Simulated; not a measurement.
**C (Fd-3m): H_i (10-fold void), q = +1**

One charge state (+1) of a hydrogen interstitial in C (Fd-3m), run in a cell of 128 host atoms with 1 H put in.

Method: plane-wave PAW DFT, PBEsol and r2SCAN; relaxation and single points of a defect supercell at fixed charge in a uniform background.

## 1. The starting structure

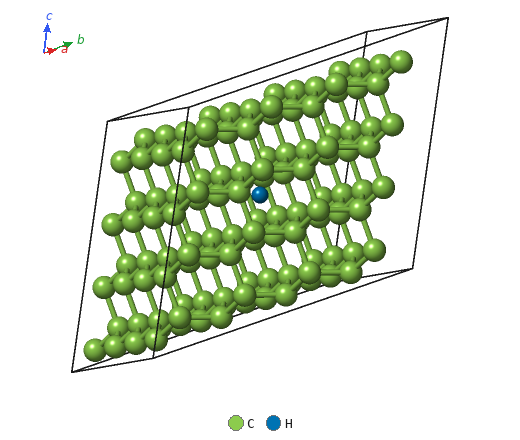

The cell as given, slightly off an axis (carbon green, hydrogen blue).

The cell holds 129 atoms: 128 C and 1 H. Its edges and angles: a = 10.052 Å, b = 10.052 Å, c = 10.052 Å, α = 60.0°, β = 60.0°, γ = 60.0°. It derives from C (space group Fd-3m). Nearest the centre at fractional (0.188, 0.688, 0.688): H129 at 0.00 Å, C63 at 1.54 Å, C31 at 1.54 Å, C61 at 1.54 Å, C55 at 1.54 Å, C32 at 1.78 Å, C62 at 1.78 Å, C56 at 1.78 Å. The cell carries charge +1.

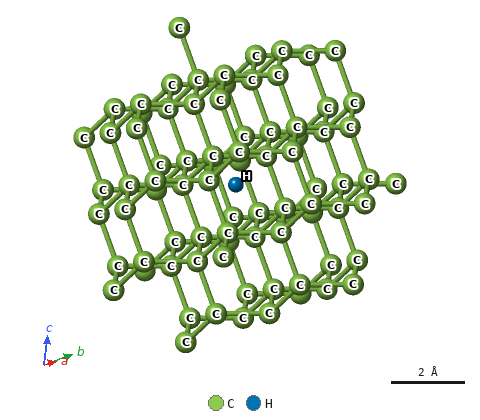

The atoms within 5 Å of the centre.

The host's dielectric constants go in as inputs: 5.87 for the electrons alone, 5.87 with the ions, from a response run on this crystal (DFPT, PBEsol) at that run's own cell.

The cell's shortest repeat is 10.1 Å.

## 2. Relaxing the atoms, PBEsol

Each atom starts 0.05 Å or so off its site in a random direction: a symmetric start keeps its symmetry, and would miss off-centre moves and Jahn–Teller distortions. Forces are taken at one point at (¼, ¼, ¼). The cell holds 1 electron fewer than the neutral one, with a uniform background that keeps it neutral on the whole.

qp1.relax/input.yaml

```yaml
crystal:
  lattice:
    - [0.0, 7.107606, 7.107606]
    - [7.107606, 0.0, 7.107606]
    - [7.107606, 7.107606, 0.0]
  atoms:
    - { symbol: C, position: [0.0, 0.0, 0.0] }
    - { symbol: C, position: [0.0625, 0.0625, 0.0625] }
[... 2 atom lines left out ...]
    - { symbol: C, position: [0.0, 0.0, 0.5] }
    - { symbol: C, position: [0.0625, 0.0625, 0.5625] }
    - { symbol: C, position: [0.0, 0.0, 0.75] }
[... 9 atom lines left out ...]
    - { symbol: C, position: [0.0, 0.5, 0.0] }
    - { symbol: C, position: [0.0625, 0.5625, 0.0625] }
[... 3 atom lines left out ...]
    - { symbol: C, position: [0.0625, 0.5625, 0.5625] }
    - { symbol: C, position: [0.0, 0.5, 0.75] }
    - { symbol: C, position: [0.0625, 0.5625, 0.8125] }
    - { symbol: C, position: [0.0, 0.75, 0.0] }
[... 3 atom lines left out ...]
    - { symbol: C, position: [0.0, 0.75, 0.5] }
    - { symbol: C, position: [0.0625, 0.8125, 0.5625] }
    - { symbol: C, position: [0.0, 0.75, 0.75] }
    - { symbol: C, position: [0.0625, 0.8125, 0.8125] }
[... 2 atom lines left out ...]
    - { symbol: C, position: [0.25, 0.0, 0.25] }
[... 1 atom line left out ...]
    - { symbol: C, position: [0.25, 0.0, 0.5] }
    - { symbol: C, position: [0.3125, 0.0625, 0.5625] }
    - { symbol: C, position: [0.25, 0.0, 0.75] }
[... 1 atom line left out ...]
    - { symbol: C, position: [0.25, 0.25, 0.0] }
[... 5 atom lines left out ...]
    - { symbol: C, position: [0.25, 0.25, 0.75] }
    - { symbol: C, position: [0.3125, 0.3125, 0.8125] }
    - { symbol: C, position: [0.25, 0.5, 0.0] }
[... 3 atom lines left out ...]
    - { symbol: C, position: [0.25, 0.5, 0.5] }
    - { symbol: C, position: [0.3125, 0.5625, 0.5625] }
    - { symbol: C, position: [0.25, 0.5, 0.75] }
    - { symbol: C, position: [0.3125, 0.5625, 0.8125] }
    - { symbol: C, position: [0.25, 0.75, 0.0] }
[... 1 atom line left out ...]
    - { symbol: C, position: [0.25, 0.75, 0.25] }
    - { symbol: C, position: [0.3125, 0.8125, 0.3125] }
    - { symbol: C, position: [0.25, 0.75, 0.5] }
    - { symbol: C, position: [0.3125, 0.8125, 0.5625] }
    - { symbol: C, position: [0.25, 0.75, 0.75] }
    - { symbol: C, position: [0.3125, 0.8125, 0.8125] }
[... 14 atom lines left out ...]
    - { symbol: C, position: [0.5, 0.25, 0.75] }
[... 5 atom lines left out ...]
    - { symbol: C, position: [0.5, 0.5, 0.5] }
    - { symbol: C, position: [0.5625, 0.5625, 0.5625] }
    - { symbol: C, position: [0.5, 0.5, 0.75] }
[... 3 atom lines left out ...]
    - { symbol: C, position: [0.5, 0.75, 0.25] }
[... 1 atom line left out ...]
    - { symbol: C, position: [0.5, 0.75, 0.5] }
[... 1 atom line left out ...]
    - { symbol: C, position: [0.5, 0.75, 0.75] }
[... 7 atom lines left out ...]
    - { symbol: C, position: [0.75, 0.0, 0.75] }
[... 10 atom lines left out ...]
    - { symbol: C, position: [0.8125, 0.5625, 0.0625] }
[... 6 atom lines left out ...]
    - { symbol: C, position: [0.75, 0.75, 0.0] }
[... 5 atom lines left out ...]
    - { symbol: C, position: [0.75, 0.75, 0.75] }
    - { symbol: C, position: [0.8125, 0.8125, 0.8125] }
    - { symbol: H, position: [0.1875, 0.6875, 0.6875] }
  host:
    repeats: [4, 4, 4]
    atoms:
      - { symbol: C, position: [0.0, 0.0, 0.0] }
      - { symbol: C, position: [0.25, 0.25, 0.25] }
total_charge: 1
basis:
  ecutwfc: 420
  xc_grid: 2
hamiltonian:
  xc: pbesol
kpoints:
  mp_grid: { grid: [1, 1, 1], shift: [0.25, 0.25, 0.25] }
scf:
  occupations: { method: fixed }
  max_iter: 80
output:
  forces: true
  charged_corrections:
    epsilon: 5.87
    static_epsilon: 5.87
    defect_position: [0.1875, 0.6875, 0.6875]
relax:
  f_tol: 0.02
  max_steps: 80
  random_displacement: { amplitude: 0.05, seed: 19 }
checkpoint:
  write: "../qp1.relax.run"
  compress: false
  write_wavefunctions: true
  write_every: 100000
```

Command:

```sh
dft run input.yaml --threads 8 --pin off --max-ram 22609MiB --backend cpu --events-out ev --progress --plain --runs-dir out
```

Numbers of over 12 decimals in the logs are rounded to 6 here.

The log of the run:

```text
[... repeated set-up lines and file paths are left out, and long positions are rounded to six places ...]
Engine: dft, aarch64-unknown-linux-gnu
Pseudopotentials: kind: paw
Pseudopotential: C, paw, valence charge 4, recommended cutoff 420 eV (normal), C.paw
Pseudopotential: H, paw, valence charge 1, recommended cutoff 420 eV (normal), H.paw
Functional definition: PBEsol
  exchange = pbesol_x
  correlation = pbesol_c
Crystal: 129 atoms, lattice volume = 718.125 Å³
Basis set: ecut = 420 eV, 14163 PW (Γ), exchange–correlation on 144×144×144 points (8 copies of the dense FFT grid, shifted against one another)
Bands: 385, of which v1, the nominal top of the filled ones, is band 256 counted from 1 (255 counted from 0)
Symmetry: 1 space group operations
k-points: 1
Non-local potential: C, projectors of the file, l = 0: 2, l = 1: 2, l = 2: 1
Non-local potential: H, projectors of the file, l = 0: 2, l = 1: 1
PAW form: soft (Blöchl's): semilocal exchange-correlation on the pseudo side does not see the compensation charge
PAW frozen core: C, regenerated for the run's functional, and the local potential with it (the file was generated under x = pbe(κ = 0.804, μ = 0.219515), c = pbe(β = 0.066725))
PAW one-centre angular grid: C, 110 points (default); XC on 64 Gauss nodes
PAW one-centre angular grid: H, 110 points (default); XC on 64 Gauss nodes
Initial density: superposition of atomic densities (neutral atoms scaled as one to the charged cell's electrons: chi_scale 0, normalization atom), corrected by the library's trained network
Initial wavefunctions: pseudopotential atomic-orbital guess
Functional: x = pbesol(κ = 0.804, μ = 0.123457), c = pbesol(β = 0.046)
SCF iter   1: F=—  HF=-31587.104549 eV  |F-HF|=—  |Δ(HF+E_count)|=         —  Δρ=7.06e-3  dr2=4.15e-1  ethr=1.77e-3  ⟨swp⟩=5.0  Hψ=1301  notcnv=0  defer=123
preconditioner: auto → Resta (q_TF=auto, 2.579 Å⁻¹)  ε∞=4.4  [insulator: Δε(μ)=1.639 eV  Ē_g=17.063 eV  n_scr=180 (ndim 8)  ℏωp=31.4 eV  f_vac=0.000  ε∞_Penn≈4.4]
SCF iter   2: F=—  HF=-31587.020678 eV  |F-HF|=—  |Δ(HF+E_count)|=   8.39e-2  Δρ=3.71e-3  dr2=8.85e-2  ethr=8.10e-5  ⟨swp⟩=3.0  Hψ=396  notcnv=0  defer=127
SCF iter   3: F=—  HF=-31586.997268 eV  |F-HF|=—  |Δ(HF+E_count)|=   2.34e-2  Δρ=6.36e-4  dr2=2.87e-3  ethr=1.73e-5  ⟨swp⟩=3.0  Hψ=522  notcnv=0  defer=127
SCF iter   4: F=—  HF=-31586.996156 eV  |F-HF|=—  |Δ(HF+E_count)|=   1.11e-3  Δρ=1.70e-4  dr2=1.50e-4  ethr=5.60e-7  ⟨swp⟩=3.0  Hψ=641  notcnv=0  defer=127
SCF iter   5: F=—  HF=-31586.996190 eV  |F-HF|=—  |Δ(HF+E_count)|=   3.38e-5  Δρ=4.70e-5  dr2=1.04e-5  ethr=2.92e-8  ⟨swp⟩=2.0  Hψ=518  notcnv=0  defer=127
SCF iter   6: F=-31586.996192 eV  HF=-31586.996192 eV  |F-HF|=2.58e-8  |Δ(HF+E_count)|=   1.93e-6  Δρ=9.90e-6  dr2=4.24e-7  ethr=1.95e-9  ⟨swp⟩=3.0  Hψ=901  notcnv=0
SCF 1 converged in 6 iterations: F = -31586.996192 eV  dr2 = 4.24e-7
  greatest PAW one-centre occupation: 0.652 electrons in one spin orbital (limit 2), on the C atom at site 21 (counted from 0), in its partial waves of l = 0
relax step   1: F+E_penalty+E_count = -31586.99619209 eV  Δ(F+E_penalty+E_count) = +0.000e0 eV  max|allowed force component| = 3.510e0 eV/Å  Δτ_max = 0.0000 Å  (6 SCF iters, dr2 threshold 1.00e-5 eV, accepted)
[... the SCF cycles and remarks between the steps are left out from here to the last step ...]
relax step   2: F+E_penalty+E_count = -31592.66162300 eV  Δ(F+E_penalty+E_count) = -5.665e0 eV  max|allowed force component| = 1.800e0 eV/Å  Δτ_max = 0.0590 Å  (5 SCF iters, dr2 threshold 1.00e-4 eV, accepted)
relax step   3: F+E_penalty+E_count = -31594.17979016 eV  Δ(F+E_penalty+E_count) = -1.518e0 eV  max|allowed force component| = 5.222e-1 eV/Å  Δτ_max = 0.1955 Å  (5 SCF iters, dr2 threshold 1.00e-4 eV, accepted)
relax step   4: F+E_penalty+E_count = -31594.34614012 eV  Δ(F+E_penalty+E_count) = -1.663e-1 eV  max|allowed force component| = 9.158e-1 eV/Å  Δτ_max = 0.1753 Å  (4 SCF iters, dr2 threshold 2.30e-5 eV, accepted)
relax step   5: F+E_penalty+E_count = -31594.50354290 eV  Δ(F+E_penalty+E_count) = -1.574e-1 eV  max|allowed force component| = 1.196e0 eV/Å  Δτ_max = 0.1956 Å  (4 SCF iters, dr2 threshold 7.06e-5 eV, accepted)
relax step   6: F+E_penalty+E_count = -31594.67845671 eV  Δ(F+E_penalty+E_count) = -1.749e-1 eV  max|allowed force component| = 1.560e0 eV/Å  Δτ_max = 0.1953 Å  (5 SCF iters, dr2 threshold 1.00e-4 eV, accepted)
relax step   7: F+E_penalty+E_count = -31594.79731634 eV  Δ(F+E_penalty+E_count) = -1.189e-1 eV  max|allowed force component| = 3.742e-1 eV/Å  Δτ_max = 0.2000 Å  (5 SCF iters, dr2 threshold 1.00e-4 eV, accepted)
relax step   8: F+E_penalty+E_count = -31594.81403984 eV  Δ(F+E_penalty+E_count) = -1.672e-2 eV  max|allowed force component| = 2.918e-1 eV/Å  Δτ_max = 0.2000 Å  (5 SCF iters, dr2 threshold 8.75e-6 eV, accepted)
relax step   9: F+E_penalty+E_count = -31594.80904698 eV  Δ(F+E_penalty+E_count) = +4.993e-3 eV  max|allowed force component| = 1.752e-1 eV/Å  Δτ_max = 0.2000 Å  (5 SCF iters, dr2 threshold 5.32e-6 eV, rejected (line search))
relax step  10: F+E_penalty+E_count = -31594.81983979 eV  Δ(F+E_penalty+E_count) = -5.800e-3 eV  max|allowed force component| = 9.204e-2 eV/Å  Δτ_max = 0.0422 Å  (6 SCF iters, accepted)
relax step  11: F+E_penalty+E_count = -31594.82026089 eV  Δ(F+E_penalty+E_count) = -4.211e-4 eV  max|allowed force component| = 5.932e-2 eV/Å  Δτ_max = 0.0271 Å  (4 SCF iters, dr2 threshold 8.43e-7 eV, accepted)
relax step  12: F+E_penalty+E_count = -31594.82013816 eV  Δ(F+E_penalty+E_count) = +1.227e-4 eV  max|allowed force component| = 5.925e-2 eV/Å  Δτ_max = 0.0648 Å  (5 SCF iters, rejected (line search))
relax step  13: F+E_penalty+E_count = -31594.82026091 eV  Δ(F+E_penalty+E_count) = -2.014e-8 eV  max|allowed force component| = 5.925e-2 eV/Å  Δτ_max = 0.0000 Å  (5 SCF iters, accepted)
relax step  14: F+E_penalty+E_count = -31594.82013610 eV  Δ(F+E_penalty+E_count) = +1.248e-4 eV  max|allowed force component| = 5.964e-2 eV/Å  Δτ_max = 0.0649 Å  (4 SCF iters, dr2 threshold 1.46e-6 eV, rejected (line search))
relax step  15: F+E_penalty+E_count = -31594.82066309 eV  Δ(F+E_penalty+E_count) = -4.022e-4 eV  max|allowed force component| = 2.483e-2 eV/Å  Δτ_max = 0.0325 Å  (5 SCF iters, accepted)
SCF iter   1: F=—  HF=-31594.821516 eV  |F-HF|=—  |Δ(HF+E_count)|=         —  Δρ=1.43e-4  dr2=9.07e-5  ethr=4.94e-8  ⟨swp⟩=5.0  Hψ=727  notcnv=0  defer=127
SCF iter   2: F=—  HF=-31594.820716 eV  |F-HF|=—  |Δ(HF+E_count)|=   8.01e-4  Δρ=6.99e-5  dr2=1.78e-5  ethr=1.77e-8  ⟨swp⟩=2.0  Hψ=578  notcnv=0  defer=123
SCF iter   3: F=—  HF=-31594.820710 eV  |F-HF|=—  |Δ(HF+E_count)|=   5.49e-6  Δρ=9.14e-6  dr2=3.03e-7  ethr=3.48e-9  ⟨swp⟩=2.0  Hψ=518  notcnv=0  defer=123
SCF iter   4: F=-31594.820710 eV  HF=-31594.820710 eV  |F-HF|=4.08e-9  |Δ(HF+E_count)|=   5.16e-8  Δρ=2.00e-6  dr2=1.81e-8  ethr=1.95e-11  ⟨swp⟩=4.0  Hψ=953  notcnv=0
SCF 16 converged in 4 iterations: F = -31594.820710 eV  dr2 = 1.81e-8
relax step  16: F+E_penalty+E_count = -31594.82071013 eV  Δ(F+E_penalty+E_count) = -4.704e-5 eV  max|allowed force component| = 1.656e-2 eV/Å  Δτ_max = 0.0033 Å  (4 SCF iters, accepted)
NSCF: frozen V_eff on 1 k-points
the band table was solved once a step of the walk had ended and its energy, with any forces and stress, was formed, with the checks that follow a solve (1722 applications of the Hamiltonian). They found nothing against the state; [...]
SCF converged after 4 iterations
Free energy (F): -31594.820710 eV
Harris-Foulkes:  -31594.820710 eV  (|F-HF|=4.08e-9)
Internal energy: -31594.820710 eV  (E = F + TS)
E sigma→0 (E₀):  -31594.820710 eV
Fermi energy:    13.332018 eV
--- Per-component energies (eV) ---
  E_band       = 2270.370598
  E_kinetic    = 11837.621902
  E_local      = -7748.726573  (includes V_loc(G=0)·N_el)
  E_nonlocal   = 3421.299017
  E_hartree    = 1679.473544
  E_xc         = -6201.400912
  E_vxc        = -7722.682104  (∫ρ·V_xc dr)
  E_paw        = -12208.917480  (= ΣΔE_a)
  E_vpaw       = -876.088735  (= ΣTr[D̂ρ^β])
  E_aug_tail   = -0.000144  (compensation charges beyond the density's cutoff)
  E_ewald      = -22376.870930
  E_core_change = 2.700865  (= ΣΔE_core)
  E_smearing   = -0.000000  (= −TS)
  E_closure    = -0.000000  (closes the sum)
  E_deformation_potential = 21.845256  (in the stress; not in F)
  Σ components = -31594.820710   (vs F -31594.820710, Δ=0.00e0)
--- Forces (eV/Å), atoms counted from 1 ---
  atom   1  C     -0.00018938    -0.00096495     0.00022363
  atom   2  C     -0.00063781     0.00103637    -0.00074404
  [... 21 atoms left out ...]
  atom  24  C     -0.00884427    -0.00061516    -0.01656092
  [... 5 atoms left out ...]
  atom  30  C      0.00358154    -0.00305491     0.00219130
  atom  31  C      0.00822737    -0.00745110     0.00270037
  atom  32  C      0.00560433    -0.00538253     0.00198665
  [... 22 atoms left out ...]
  atom  55  C     -0.00939582     0.00301462     0.00814413
  atom  56  C     -0.00086387    -0.00658982     0.00263283
  [... 4 atoms left out ...]
  atom  61  C      0.00049835     0.00605026     0.00427703
  atom  62  C     -0.00061609     0.00120105    -0.00454173
  atom  63  C     -0.00792202    -0.00020023     0.00220194
  [... 65 atoms left out ...]
  atom 129  H      0.00546902     0.00518745     0.01412569
  max |Σ_I F_I| component: 1.85e-5 eV/Å
--- Charged-cell corrections in eV (Makov–Payne, q = +1.000 e, ε = 5.870) ---
  F (periodic)     = -31594.820710  (uncorrected; the corrections below are reported, never added to it)
  E_corr1          = +0.395600  (monopole, q²α_M/2εL)
  F Makov-Payne    = -31594.425110  (F + E_corr1; no measured alignment; for a localised charge, not one spread in a band: unchecked)
  no potential alignment in this run, which stands beside a crystal: run the host's input off dft write-host-input, and read the two finished runs by dft place-levels (neither reads a slab, a wire or a sheet, whose cell leaves a vacuum)
--- Band table (eV) ---
  k-point 0: bands = ["-8.2124", "-7.3631", "-6.8905", "-6.6726", [... 377 left out ...] "24.4653", "24.4852", "24.5209", "24.5484"]
--- Relaxed structure (16 steps of the walk, 13 accepted, 0 SCFs on fresh bases) ---
  F+E_penalty+E_count = -31594.82071013 eV   max|allowed force component| = 1.656e-2 eV/Å
  atoms:
    - { symbol: C, position: [0.000801, -0.000111, -0.000591] }
    - { symbol: C, position: [0.063643, 0.061650, 0.062146] }
    [... 21 atoms left out ...]
    - { symbol: C, position: [0.068102, 0.542065, 0.818885] }
    [... 5 atoms left out ...]
    - { symbol: C, position: [0.063103, 0.815286, 0.558765] }
    - { symbol: C, position: [-0.006866, 0.769042, 0.741687] }
    - { symbol: C, position: [0.062451, 0.819965, 0.811725] }
    [... 22 atoms left out ...]
    - { symbol: C, position: [0.256220, 0.492548, 0.749530] }
    - { symbol: C, position: [0.314165, 0.561205, 0.812598] }
    [... 4 atoms left out ...]
    - { symbol: C, position: [0.250887, 0.749471, 0.499956] }
    - { symbol: C, position: [0.313626, 0.812749, 0.561589] }
    - { symbol: C, position: [0.251497, 0.750922, 0.748651] }
    [... 65 atoms left out ...]
    - { symbol: H, position: [0.096548, 0.657450, 0.789250] }
```

Wall time 3.2 min (8 threads of Arm Neoverse V2, shared host); peak memory 1.9 GiB; 15 min of CPU time.

The steps of the relaxation:

```
step  energy less that of the first step (eV)  largest force component (eV/Å)
   1                                   0.0000                          3.5101
   2                                  -5.6654                          1.8001
   3                                  -7.1836                          0.5222
   4                                  -7.3499                          0.9158
   5                                  -7.5074                          1.1958
   6                                  -7.6823                          1.5601
   7                                  -7.8011                          0.3742
   8                                  -7.8178                          0.2918
   9                                  -7.8129                          0.1752
  10                                  -7.8236                          0.0920
  11                                  -7.8241                          0.0593
  12                                  -7.8239                          0.0592
  13                                  -7.8241                          0.0593
  14                                  -7.8239                          0.0596
  15                                  -7.8245                          0.0248
  16                                  -7.8245                          0.0166
```

Relaxation steps 9, 12, 14 were tried and not accepted.

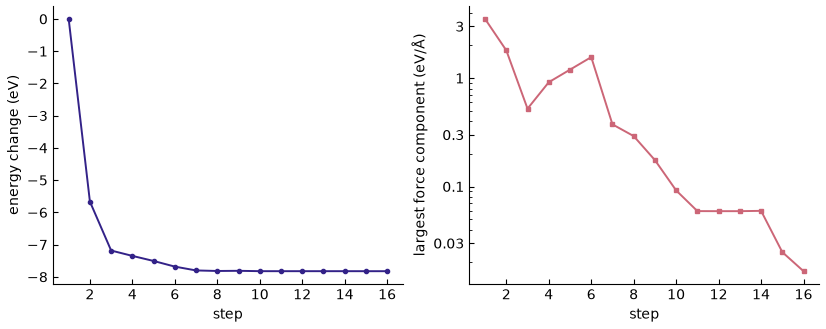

Energy and largest force along the relaxation.

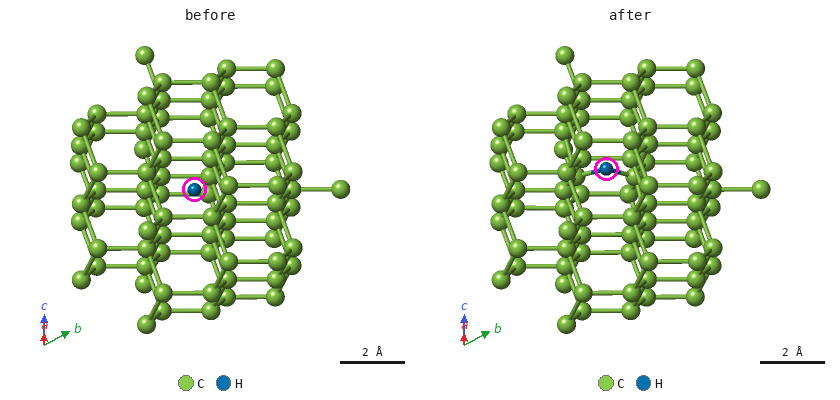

Before and after: the atoms that start within 5 Å of the centre. H129, which moves most, is ringed if it is among them.

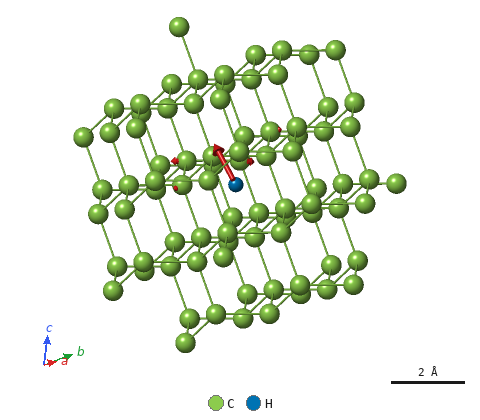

Displacements in the relaxation from the typed sites near the centre, exaggerated, the mean shift taken out; the longest in the cell stands for 1.00 Å.

The atoms that moved most (Å, from the sites as typed, ahead of the random displacement, the mean shift of all atoms taken out):

```
atom      dx      dy      dz  length
H129   0.513   0.074  -0.858   1.002
 C24  -0.097   0.082  -0.103   0.164
 C31   0.079  -0.111   0.089   0.163
 C32   0.051  -0.009   0.055   0.075
 C55  -0.053   0.038  -0.006   0.066
  C7   0.022  -0.016   0.034   0.044
 C48  -0.028   0.026  -0.005   0.038
 C30  -0.004  -0.025   0.026   0.037
```

The largest force component ends at 0.0166 eV/Å, within the tolerance of 0.02 eV/Å. The energy fell by 7.82 eV, counted from the randomly displaced start.

Neighbours of H129 at the end:

```
atom  distance (Å)
 C31         1.167
 C24         1.190
 C32         1.603
 C55         1.686
 C63         1.980
 C56         1.986
 C17         2.046
 C30         2.137
```

Among the atoms that came to bonding distance: C24–H129 1.19 Å (from 1.78); C31–H129 1.17 Å (from 1.54).

[end of part 1 of 2]

[Logs are printed without paths, hosts, clocks, repeated set-up lines and the standing remarks that a program may print on its own settings, such as how far it seeks lower states.]

[Hosts, paths, dates, database ids (printed as entryN), source tags and the programs' standing remarks are cut or masked in the printed files.]

[A defect's name tells the site on which it was built; relaxed atoms can leave that site.]

[For some hosts the program warned that the k-mesh of the response run may be too coarse for force constants and the static dielectric constant; such warnings are not shown here.]
